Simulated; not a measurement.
# Fermi surface of a TiBr$_{2}$ monolayer (space group of the slab cell P-3m1)

Input file:

```yaml
crystal:
  lattice:
    - [3.62900165, 0.0, 0.0]
    - [-1.81450082, 3.14280762, 0.0]
    - [0.0, 0.0, 16.246]
  atoms:
    - { symbol: Ti, position: [0.0, 0.0, 0.5] }
    - { symbol: Br, position: [0.33333333, 0.66666667, 0.59990151] }
    - { symbol: Br, position: [0.66666667, 0.33333333, 0.40009849] }
basis:
  ecutwfc: 420
kpoints:
  mp_grid: { grid: [24, 24, 1] }
hamiltonian:
  xc: pbe
scf:
  occupations: { method: gaussian, width: 0.05 }
output:
  forces: true
  eigenvalues: true
  eigenstates:
    nscf_kmesh: { grid: [54, 54, 1] }
    top_band: c6
    de_dk: true
    localisation: true
checkpoint:
  write: ck
  compress: false
  write_wavefunctions: false
  write_every: 100000
```

Command:

```sh
dft run input.yaml --threads 1 --pin off --max-ram 3072MiB --backend cpu --events-out ev --progress --plain --runs-dir out
```

These are results of DFT PBE, scalar-relativistic, plane waves, PAW; levels and slopes on a dense k mesh at the converged density, not measurements. No spin polarisation. The levels come from a k mesh of 54×54×1 points. The geometry was not relaxed.

Part 1: The sheets

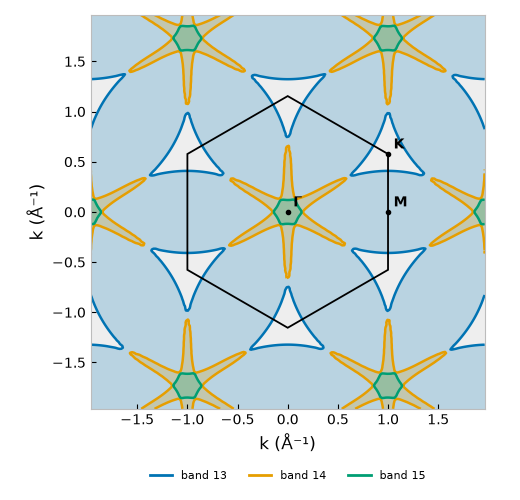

The figure shows the computed Fermi surface of this layer. Contours mark where each band crosses the level; filled states are shaded.

Q: Describe the Fermi surface sheet by sheet.

A: Three bands cross the Fermi level.

Band 13: two hole pockets centred at K (each 5.1 % of the zone).
Band 14: one electron closed contour centred at Γ (8.7 % of the zone).
Band 15: one electron pocket centred at Γ (1.4 % of the zone).

Q: How large is the density of states at the Fermi level?

A: The density of states at the Fermi level is 3.4 states/eV per primitive cell.

Part 2: Shifting the Fermi level

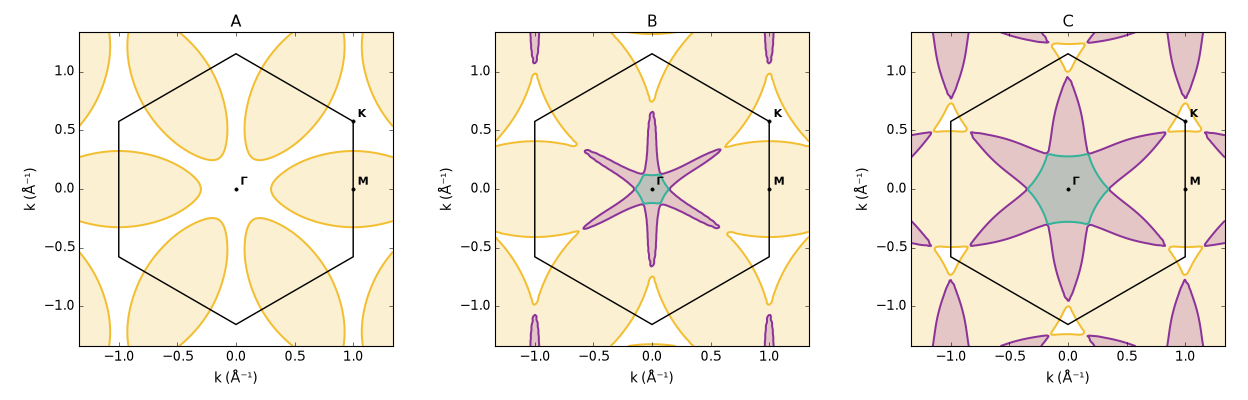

Constant-energy contours of this layer at the Fermi level, 0.25 eV below it and 0.25 eV above it, in shuffled order (rigid bands, one colour a band; states under the level are shaded).

Q: Order the panels by energy.

A: A lies 0.25 eV below, B is the Fermi surface and C lies 0.25 eV above: electron regions grow and hole regions shrink with energy.

Q: What does the calculation give for the electrons per cell that each shift takes, and for the density of states?

A: Lowering the level removes 0.82 electrons per primitive cell and raising it adds 0.78. The density of states goes from 2.5 through 3.4 to 3.0 states/eV.

Part 3: Cuts and bands

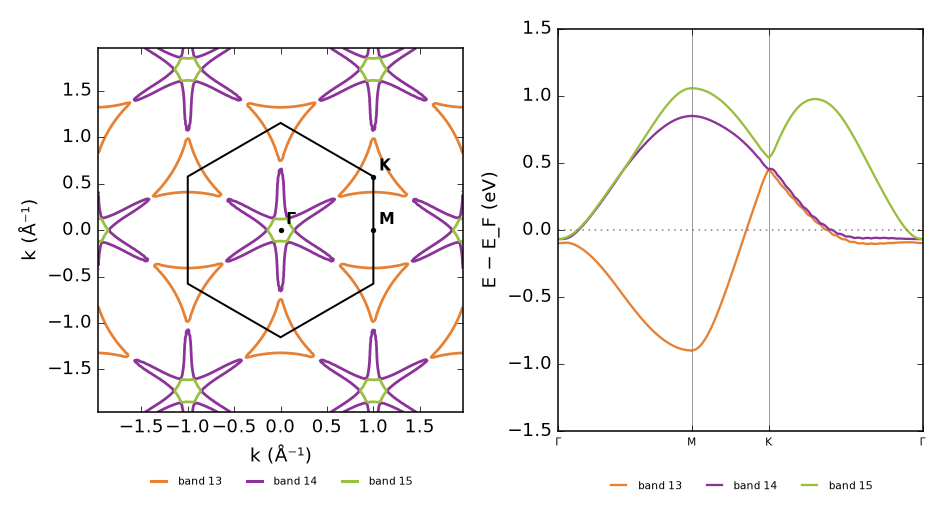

This layer: cut through the Fermi surface in the plane of the sheet, and the bands that cross the Fermi level.

Q: Give each band's level at the labelled points, in eV from the Fermi level.

A:
| band | Γ | K | M |
| --- | --- | --- | --- |
| band 13 | −0.10 | +0.45 | −0.90 |
| band 14 | −0.07 | +0.45 | +0.85 |
| band 15 | −0.07 | +0.54 | +1.06 |

Negative values are filled states.

No Hubbard term was used and no spin, so a compound that is really a magnetic or Mott insulator can come out metallic. Spin-orbit coupling is left out; with Br it can split, shift or remove sheets. A magnetic state wasn't tried and may lie lower. Necks and pockets thinner than about two mesh steps aren't resolved, so separate pockets may in truth be joined.

Time for the whole run: 58 s on 1 thread of Arm Neoverse V1, on a shared host, peak memory 0.71 GiB.
